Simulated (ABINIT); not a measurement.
# Lattice vibrations of KF along high-symmetry lines

Carobbiite (KF, space group Fm3̄m, No. 225); a = 5.158 Å. The phonons were computed with LDA in ABINIT by density-functional perturbation theory on 4 × 4 × 4 wavevectors (a plane-wave cutoff of 925 eV and 8 × 8 × 8 k-points), at the computed lattice constants. The density of states beside it is slightly smoothed.

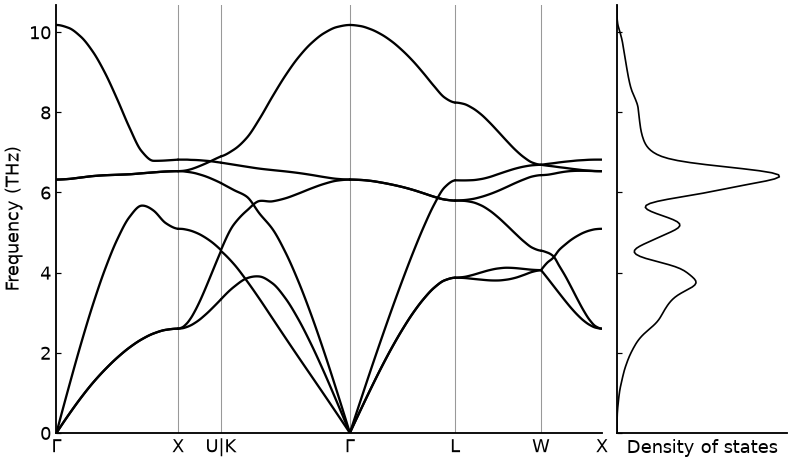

Six branches are drawn, three for each of the two atoms of the primitive cell. Half of the modes lie below 5.73 THz, and the density of states is highest near 6.39 THz. Along Γ–X, for example, the two lowest branches coincide: they are the transverse acoustic pair, which reaches 2.60 THz at X.

| point | frequencies (THz) |
| --- | --- |
| Γ | 0.00 (3×), 6.32 (2×), 10.18 |
| X | 2.60 (2×), 5.09, 6.53 (2×), 6.82 |
| U, K | 3.33, 4.54, 4.56, 6.24, 6.75, 6.90 |
| L | 3.87 (2×), 5.80 (2×), 6.30, 8.24 |
| W | 4.06 (2×), 4.55, 6.43, 6.69 (2×) |

Wall times in the study that this comes from, which may hold more runs than are used here (ABINIT, LDA, KF, 2 atoms, k-mesh 8×8×8, cutoff 34 Ha), on shared hosts:

| run | q-mesh | hardware | wall time |
| --- | --- | --- | --- |
| single point | – | 4 MPI ranks of Intel Xeon Platinum 8488C (Sapphire Rapids) | 8.1 s |
| phonons by linear response | 4×4×4 | 4 MPI ranks of Intel Xeon Platinum 8488C (Sapphire Rapids) | 38 min |
| phonon dispersion | 4×4×4 | 1 thread of Intel Xeon Platinum 8488C (Sapphire Rapids) | 0.83 s |

Each time is that of one step. Some steps read the files of earlier runs, which need not all be listed here.
